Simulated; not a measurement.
## Si$_{16}$HO$_{31}$ (charge −1): single-point calculation (part 1 of 2)

System: Si$_{16}$HO$_{31}$ (defect cell, 48 atoms in the cell, total charge −1).
Method: DFT PBE, scalar-relativistic, plane waves, PAW, spin-polarised.

The structure derives from an entry of the Crystallography Open Database.

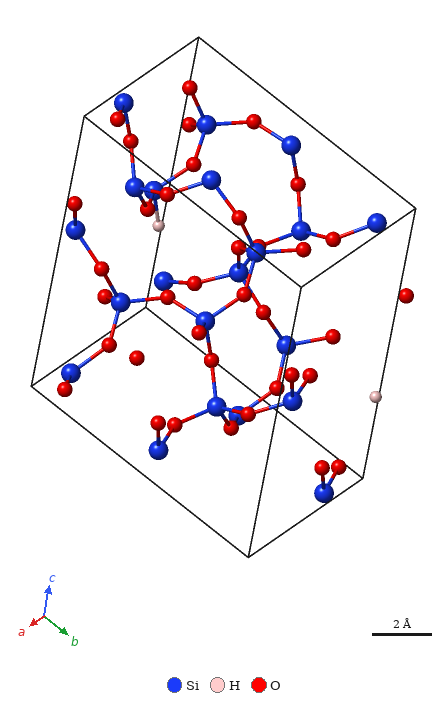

The input geometry (ball-and-stick view of the cell of the calculation, seen slightly off an axis). An atom can appear more than once, as a periodic image.

Input
```yaml
crystal:
  lattice:
    - [-4.9329, 4.9329, 6.4645]
    - [4.9329, -4.9329, 6.4645]
    - [4.9329, 4.9329, -6.4645]
  atoms:
    - { symbol: Si, position: [0.6577671621, 0.155758339, 0.3091494574] }
    - { symbol: Si, position: [0.1623725215, 0.6550820293, 0.3213235815] }
    - { symbol: Si, position: [0.1634989315, 0.1650260972, 0.8279542106] }
    - { symbol: Si, position: [0.6556680974, 0.6571280498, 0.8104898294] }
    - { symbol: Si, position: [0.7834584955, 0.4721282025, -0.0006383319] }
    - { symbol: Si, position: [0.2803231486, 0.9675352531, 0.0072241756] }
    - { symbol: Si, position: [0.2795412179, 0.4547565874, 0.4984189402] }
    - { symbol: Si, position: [0.7876724418, 0.9703129377, 0.4978216743] }
    - { symbol: Si, position: [0.0634762418, 0.0764545053, 0.1633755967], spin: 0.09 }
    - { symbol: Si, position: [0.591513336, 0.5941806972, 0.1813918782] }
    - { symbol: Si, position: [0.5923403226, 0.0968788144, 0.678578604] }
    - { symbol: Si, position: [0.0927085726, 0.5967023454, 0.6878926882] }
    - { symbol: Si, position: [0.7086989808, 0.032875721, -0.0156122431] }
    - { symbol: Si, position: [0.2173731608, 0.5399588439, 0.0048382742] }
    - { symbol: Si, position: [0.2279952959, 0.0312269748, 0.5184826121], spin: 0.2 }
    - { symbol: Si, position: [0.716506097, 0.5316740022, 0.4949567997] }
    - { symbol: H, position: [0.0897495438, 0.0231280143, 0.3429765821], spin: 0.2 }
    - { symbol: O, position: [0.5823618069, 0.5339549063, 0.3123330877] }
    - { symbol: O, position: [0.5703953917, 0.0359741505, 0.8041426697] }
    - { symbol: O, position: [0.0819804851, 0.5439547053, 0.8239524196] }
    - { symbol: O, position: [0.6604658016, 0.3408251142, 0.4461338907] }
    - { symbol: O, position: [0.1805229225, 0.8413393348, 0.476949193], spin: 0.2 }
    - { symbol: O, position: [0.1580448962, 0.3487432107, 0.9545810489] }
    - { symbol: O, position: [0.6534986713, 0.8427987643, 0.9388693319] }
    - { symbol: O, position: [0.4683428536, 0.0142054155, 0.1853896503] }
    - { symbol: O, position: [0.9666367236, 0.5220399027, 0.1851207046] }
    - { symbol: O, position: [0.9728958783, 0.0198431814, 0.6805566002] }
    - { symbol: O, position: [0.4686886954, 0.5092471829, 0.6802527316] }
    - { symbol: O, position: [0.6381798281, 0.459943749, 0.042848626] }
    - { symbol: O, position: [0.1340437585, 0.9478884383, 0.0485005194], spin: 0.2 }
    - { symbol: O, position: [0.1437246386, 0.4594417894, 0.5574456376] }
    - { symbol: O, position: [0.6459434347, 0.9645785945, 0.5472935679] }
    - { symbol: O, position: [0.7973211355, 0.1088194399, 0.4441216313] }
    - { symbol: O, position: [0.2887333966, 0.5878313287, 0.4380574656] }
    - { symbol: O, position: [0.2892678824, 0.1186576664, 0.971932987] }
    - { symbol: O, position: [0.7941796575, 0.6169336685, 0.9544711548] }
    - { symbol: O, position: [0.7104995654, 0.1641160391, 0.171994726] }
    - { symbol: O, position: [0.2188458714, 0.6731316771, 0.1910853777] }
    - { symbol: O, position: [0.2401204209, 0.1743246225, 0.7093561382], spin: 0.2 }
    - { symbol: O, position: [0.712605281, 0.6644660197, 0.6766155622] }
    - { symbol: O, position: [0.8933292138, 0.0940362896, 0.0168493272], spin: 0.07 }
    - { symbol: O, position: [0.4068771281, 0.5958803428, 0.0497078258] }
    - { symbol: O, position: [0.4058947689, 0.0912320032, 0.5396746752], spin: 0.2 }
    - { symbol: O, position: [0.9079708747, 0.5914460862, 0.546204085] }
    - { symbol: O, position: [0.2206792937, 0.2632660403, 0.3196017943], spin: 0.2 }
    - { symbol: O, position: [0.7369381305, 0.7834023702, 0.3160021946] }
    - { symbol: O, position: [0.7348368078, 0.2880106171, 0.8149711441] }
    - { symbol: O, position: [0.2337940901, 0.7876088779, 0.8187869394] }
magnetization:
  spin_polarized: true
total_charge: -1
basis:
  ecutwfc: 420
  fft_grid_basis: typed
kpoints:
  mp_grid: { grid: [2, 2, 2] }
hamiltonian:
  xc: pbe
  pseudopotentials: { kind: paw }
scf:
  occupations: { method: gaussian, width: 0.05 }
output:
  forces: true
  stress: false
  eigenvalues: true
  bader: true
  write_density: true
  volumetric_format: npy
  populations: true
```

Run on 4 threads of Arm Neoverse N1, 98 GiB of memory available, shared host.

Launch command:
```bash
dft run input.yaml --threads 4 --pin off --max-ram 10240MiB --backend cpu --events-out ev --progress --plain --runs-dir out
```

The program's output
```
Engine: dft, aarch64-unknown-linux-gnu
Pseudopotentials: kind: paw
Pseudopotential: Si, paw, valence charge 4, recommended cutoff 420 eV (normal), Si.paw
Pseudopotential: H, paw, valence charge 1, recommended cutoff 420 eV (normal), H.paw
Pseudopotential: O, paw, valence charge 6, recommended cutoff 420 eV (normal), O.paw
Functional definition: PBE
  parameter kappa = 0.804
  parameter beta = 0.06672455060314922
  exchange = pbe_x(kappa = kappa, mu = beta*pi^2/3)
  correlation = pbe_c(beta = beta)
Crystal: 48 atoms, lattice volume = 629.216 Å³
Basis set: ecut = 420 eV, 12345 PW (Γ), exchange–correlation on 128×128×128 points (8 copies of the dense FFT grid, shifted against one another)
Bands: 175, of which v1, the nominal top of the filled ones, is band 126 counted from 1 (125 counted from 0)
Symmetry: 1 space group operations
Space group: P1 (ITA 1), of the structure as read, at distance tolerance 8.6e-5 Å
Magnetic group: BNS 1.1 (UNI 1), of the structure as read, at distance tolerance 8.6e-5 Å
k-points: 8
Non-local potential: Si, projectors of the file, l = 0: 2, l = 1: 2, l = 2: 2
Non-local potential: H, projectors of the file, l = 0: 2, l = 1: 1
Non-local potential: O, projectors of the file, l = 0: 2, l = 1: 2, l = 2: 1
PAW form: soft (Blöchl's): semilocal exchange-correlation on the pseudo side does not see the compensation charge
PAW one-centre angular grid: Si, 110 points (default); XC on 64 Gauss nodes
PAW one-centre angular grid: H, 110 points (default); XC on 64 Gauss nodes
PAW one-centre angular grid: O, 110 points (default); XC on 64 Gauss nodes
Initial density: superposition of atomic densities (chi_scale 0.1, normalization cell, long waves kept (reshape's long-wave potential 0.24 eV rms))
Starting moments: Σ|m| = 1.56 μB on 9 of 48 sites
Initial wavefunctions: pseudopotential atomic-orbital guess
Functional: x = pbe(κ = 0.804, μ = 0.2195149727645171), c = pbe(β = 0.06672455060314922)
SCF iter   1: F=—  HF=-27844.831413 eV  |F-HF|=—  |Δ(HF+E_count)|=         —  Δρ=6.03e-2 (↑5.61e-2 ↓6.03e-2)  dr2=8.07e1  dr2_m=1.88e-1  M=0.000 μB ∫|m|=0.196 μB  β_m=0.30  ethr=3.10e-3  ⟨swp⟩=6.4  Hψ=12942  notcnv=0  defer=165
preconditioner: auto → Resta (q_TF=auto, 2.342 Å⁻¹)  ε∞=2.8  [insulator: Δε(μ)=2.578 eV  Ē_g=17.566 eV  σ=0.050 eV  W_gap=1.00  n_scr=136 (ndim 8)  ℏωp=23.5 eV  f_vac=0.033  D(μ)=0.00/eV (n_scr^D=0)  ε∞_Penn≈2.8]
spin=Collinear: Resta preconditioning applied to the charge; magnetization (m = ρ↑ − ρ↓) channel mixes plain (no charge-response kernel on spin).
SCF iter   2: F=—  HF=-27825.960430 eV  |F-HF|=—  |Δ(HF+E_count)|=    1.89e1  Δρ=2.92e-2 (↑2.68e-2 ↓2.92e-2)  dr2=1.95e1  dr2_m=9.66e-2  M=0.000 μB ∫|m|=0.152 μB  β_m=0.30  ethr=3.10e-3  ⟨swp⟩=3.0  Hψ=5338  notcnv=0  defer=690
SCF iter   3: F=—  HF=-27821.716696 eV  |F-HF|=—  |Δ(HF+E_count)|=    4.24e0  Δρ=1.52e-2 (↑1.52e-2 ↓1.51e-2)  dr2=3.01e0  dr2_m=5.07e-2  M=0.000 μB ∫|m|=0.123 μB  β_m=0.30  ethr=3.10e-3  ⟨swp⟩=3.6  Hψ=4243  notcnv=0  defer=690
SCF iter   4: F=—  HF=-27821.562268 eV  |F-HF|=—  |Δ(HF+E_count)|=   1.54e-1  Δρ=3.87e-3 (↑3.87e-3 ↓3.01e-3)  dr2=2.75e-1  dr2_m=2.63e-2  M=0.004 μB ∫|m|=0.106 μB  β_m=0.30  ethr=1.20e-3  ⟨swp⟩=3.1  Hψ=3440  notcnv=0  defer=685
SCF iter   5: F=—  HF=-27821.549922 eV  |F-HF|=—  |Δ(HF+E_count)|=   1.23e-2  Δρ=2.51e-3 (↑2.51e-3 ↓2.26e-3)  dr2=7.32e-2  dr2_m=1.44e-2  M=0.000 μB ∫|m|=0.080 μB  β_m=0.30  ethr=1.09e-4  ⟨swp⟩=2.5  Hψ=3366  notcnv=0  defer=675
SCF iter   6: F=—  HF=-27821.585766 eV  |F-HF|=—  |Δ(HF+E_count)|=   3.58e-2  Δρ=1.52e-3 (↑1.52e-3 ↓1.39e-3)  dr2=1.32e-2  dr2_m=7.84e-3  M=0.000 μB ∫|m|=0.062 μB  β_m=0.30  ethr=2.91e-5  ⟨swp⟩=2.4  Hψ=3484  notcnv=0  defer=675
SCF iter   7: F=—  HF=-27821.598347 eV  |F-HF|=—  |Δ(HF+E_count)|=   1.26e-2  Δρ=9.20e-4 (↑9.17e-4 ↓9.20e-4)  dr2=5.45e-3  dr2_m=4.30e-3  M=0.000 μB ∫|m|=0.047 μB  β_m=0.30  ethr=5.23e-6  ⟨swp⟩=2.2  Hψ=3603  notcnv=0  defer=675
Mixer restart at iter 7: flushing history
spin-set hold released at iteration 7 (site moments contracting): the magnetisation degrees of freedom join the quasi-Newton model from the next iteration; the mixer history was flushed
SCF iter   8: F=—  HF=-27821.599598 eV  |F-HF|=—  |Δ(HF+E_count)|=   1.25e-3  Δρ=6.78e-4 (↑6.78e-4 ↓6.75e-4)  dr2=2.00e-3  dr2_m=2.37e-3  M=0.000 μB ∫|m|=0.037 μB  β_m=0.63  ethr=2.16e-6  ⟨swp⟩=2.0  Hψ=2156  notcnv=0  defer=675
SCF iter   9: F=—  HF=-27821.602108 eV  |F-HF|=—  |Δ(HF+E_count)|=   2.51e-3  Δρ=1.32e-4 (↑1.32e-4 ↓1.23e-4)  dr2=1.04e-4  dr2_m=7.45e-5  M=0.000 μB ∫|m|=0.010 μB  β_m=0.73  ethr=7.94e-7  ⟨swp⟩=2.2  Hψ=3721  notcnv=0  defer=675
SCF iter  10: F=—  HF=-27821.602303 eV  |F-HF|=—  |Δ(HF+E_count)|=   1.95e-4  Δρ=3.29e-5 (↑3.29e-5 ↓3.05e-5)  dr2=2.05e-5  dr2_m=8.94e-7  M=-0.000 μB ∫|m|=0.002 μB  β_m=0.69  ethr=4.13e-8  ⟨swp⟩=2.5  Hψ=3994  notcnv=0  defer=675
SCF iter  11: F=—  HF=-27821.602911 eV  |F-HF|=—  |Δ(HF+E_count)|=   6.08e-4  Δρ=1.23e-5 (↑1.23e-5 ↓1.16e-5)  dr2=2.62e-6  dr2_m=3.09e-7  M=-0.000 μB ∫|m|=0.001 μB  β_m=0.79  ethr=8.12e-9  ⟨swp⟩=2.0  Hψ=4336  notcnv=0  defer=675
SCF iter  12: F=—  HF=-27821.602914 eV  |F-HF|=—  |Δ(HF+E_count)|=   3.02e-6  Δρ=6.00e-6 (↑5.86e-6 ↓6.00e-6)  dr2=6.52e-7  dr2_m=1.15e-8  M=-0.000 μB ∫|m|=0.000 μB  β_m=0.68  ethr=1.04e-9  ⟨swp⟩=2.4  Hψ=3731  notcnv=0  defer=675
SCF iter  13: F=—  HF=-27821.602914 eV  |F-HF|=—  |Δ(HF+E_count)|=   3.95e-8  Δρ=1.11e-6 (↑1.11e-6 ↓1.10e-6)  dr2=2.56e-8  dr2_m=3.35e-9  M=0.000 μB ∫|m|=0.000 μB  β_m=0.75  ethr=3.97e-11  ⟨swp⟩=15.4  Hψ=18684  notcnv=0
SCF iter  14: F=—  HF=-27821.602914 eV  |F-HF|=—  |Δ(HF+E_count)|=   3.08e-8  Δρ=4.81e-7 (↑4.81e-7 ↓3.75e-7)  dr2=2.97e-9  dr2_m=6.52e-10  M=0.000 μB ∫|m|=0.000 μB  β_m=0.88  ethr=1.02e-11  ⟨swp⟩=4.1  Hψ=6453  notcnv=0
SCF iter  15: F=-27821.602914 eV  HF=-27821.602914 eV  |F-HF|=9.06e-10  |Δ(HF+E_count)|=   5.48e-9  Δρ=2.76e-7 (↑2.49e-7 ↓2.76e-7)  dr2=1.28e-9  dr2_m=1.65e-11  M=0.000 μB ∫|m|=0.000 μB  ethr=1.18e-12  ⟨swp⟩=3.0  Hψ=5911  notcnv=0
SCF 1 converged in 15 iterations: F = -27821.602914 eV  dr2 = 1.28e-9
  greatest PAW one-centre occupation: 0.869 electrons in one spin orbital (limit 2), on the O atom at site 40 (counted from 0), in its partial waves of l = 0
```

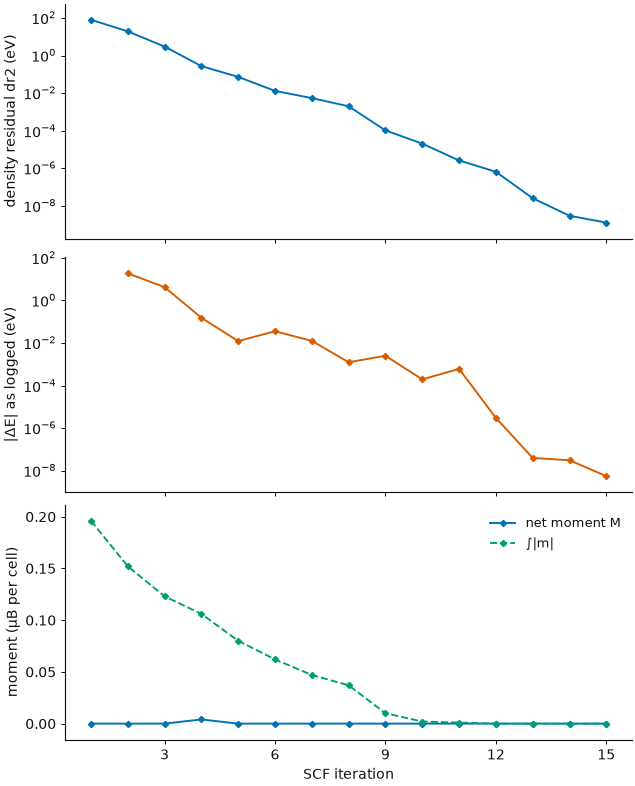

Convergence of the self-consistent field: density residual dr2, size of the energy change and magnetic moment against the SCF iteration. The residual falls at every step. The net moment stays at 0.0 μB per cell, and ∫|m| falls to zero.

```
WARN: the starting moments were not kept: the SCF closed with an absolute magnetisation of 1.1e-5 μB, where they sum to 1.56 μB in size (9 sites). That is at most 0.1 of that sum. Measured as dr2_m measures the in/out step, that magnetisation stands 9.1e-12 eV from none, at or under the dr2_threshold of 1.0e-7 eV: it is no larger than a step whose dr2_m would equal this threshold. The system may hold no moment; this SCF shows only that its start led to no more than that. To try another start: raise the starting moments (crystal.atoms[].spin, magnetization.per_species, magnetization.initial_magnetization, or on a non-collinear deck that types none of these the spinor_matrix: blocks that start its atoms; where the total moment is fixed, keep their sum and leave initial_magnetization as it is; typed ones take the place of any that the run laid by itself, positive ones on a crystal's lanthanoids without a Hubbard term where scf.initial_density.shell_occupations: [] is typed) or, if the notice of its spin-set hold's release reads "site moments contracting" or "site moments show no strong build", lengthen the hold (scf.mixing.spin_hold: { on: { confirm: 4 } }). Each may lead to a state that holds a moment. A second SCF, from the converged charge density, with the starting moments and any scf.initial_density.shell_occupations laid on it anew, would have followed, and was not run: the deck does not ask for one (magnetization.retry_lost_moments is false, the default). To let it run, set magnetization.retry_lost_moments: true and run the deck again, where that key's refused combinations let it; where memory then withholds it, that run's warning says so.
SCF converged after 15 iterations
Magnetization: 0.0000 μB (126.0000 up, 126.0000 down)
Absolute magnetization: 0.0000 μB (∫|ρ↑−ρ↓|, with the PAW one-centre terms)
Spin contamination: 0.0000 ħ² per cell (⟨S²⟩ above its minimum at these occupations)
Per-site moments (μB) at R_I (Å): [(-3.5666627973324855e-9, 0.670177433748755), (1.961226542686206e-8, 0.6684845091155494), (1.1726953305970962e-8, 0.6683524927900817), (-1.731384877340079e-9, 0.6693122150021913), (-2.6523772746741895e-9, 0.6698860920026697), (3.0419349464810115e-9, 0.6701434374672053), (2.589362132576045e-8, 0.6684633307445813), (3.6396617219419685e-10, 0.6695041994642756), (1.479507918801285e-7, 0.6783281223906804), (4.550102420747382e-10, 0.6696469808044208), (-3.3082905576467836e-9, 0.6697653760513226), (-7.518455175753567e-10, 0.6695908871258015), (1.0762927302678967e-8, 0.6701006660505483), (-6.581586979762016e-10, 0.6702685427658076), (1.166720169643666e-7, 0.633550455927063), (-9.592540714955656e-10, 0.66917954784814), (-3.090422249500453e-8, 0.633550455927063), (4.089942688968746e-9, 0.6697978662361186), (-1.6972352923330227e-9, 0.6701006660505483), (6.0192495114013945e-9, 0.6702685427658076), (-1.3013203181314865e-9, 0.670177433748755), (-1.5099239878121086e-7, 0.6719389881455357), (-3.923600785816818e-9, 0.6693887723193443), (-7.966170801557138e-8, 0.6710238374862194), (-1.3128933886909698e-8, 0.6715905441031472), (-3.2380718074912366e-9, 0.6698860920026697), (1.2582403459329218e-8, 0.6695041994642756), (-8.657431624871069e-9, 0.6714552730475382), (3.2396845491769196e-9, 0.6696469808044208), (-3.871636080295267e-7, 0.6724491439084346), (1.1622701989425751e-9, 0.6695908871258015), (-1.0516160710615074e-8, 0.6697653760513226), (-9.676119972227057e-9, 0.6716496038089458), (1.6197087880079846e-8, 0.6684845091155494), (-5.208954242601357e-10, 0.6683524927900817), (-3.0363703286030573e-8, 0.671534072201028), (-2.637226608240856e-8, 0.6718468520935826), (1.1015835740726453e-9, 0.6706849348956013), (-2.054334671726582e-7, 0.6718902900351668), (-1.1646182416988221e-8, 0.66917954784814), (-3.5536468164016195e-7, 0.6771819191822547), (5.213898633384718e-9, 0.6706726259088516), (-2.8440332509054335e-7, 0.6712549483496226), (6.988770902101673e-9, 0.6705217088603151), (-1.793467150675358e-7, 0.6684633307445813), (5.99955201878426e-9, 0.6704319159269783), (-2.2664669665232577e-8, 0.6709745452712086), (-5.537484858839544e-9, 0.6708188732715018)]
Free energy (F): -27821.602914 eV
Harris-Foulkes:  -27821.602914 eV  (|F-HF|=9.06e-10)
Internal energy: -27821.602914 eV  (E = F + TS)
E sigma→0 (E₀):  -27821.602914 eV
Entropy (-TS):   -0.000000 eV (-0.000 meV/atom)
Fermi energy:    7.744810 eV
--- Per-component energies (eV) ---
  E_band       = -1169.343653
  E_kinetic    = 6281.333605
  E_local      = -16023.436192  (includes V_loc(G=0)·N_el)
  E_nonlocal   = 1881.572317
  E_hartree    = 5800.309841
  E_xc         = -3213.703160
  E_vxc        = -3723.975229  (∫ρ·V_xc dr)
  E_paw        = -13138.013602  (= ΣΔE_a)
  E_vpaw       = -1185.537541  (= ΣTr[D̂ρ^β])
  E_aug_tail   = 0.078838  (compensation charges beyond the density's cutoff)
  E_ewald      = -9409.744561
  E_smearing   = -0.000000  (= −TS)
  E_closure    = -0.000000  (closes the sum)
  E_deformation_potential = -11.328043  (in the stress; not in F)
  Σ components = -27821.602914   (vs F -27821.602914, Δ=0.00e0)
```

Timing: the run behind this (48 atoms in its input) took 5.6 min on 4 threads of Arm Neoverse N1. The machine was shared, so the time is rough. The program was a development build.
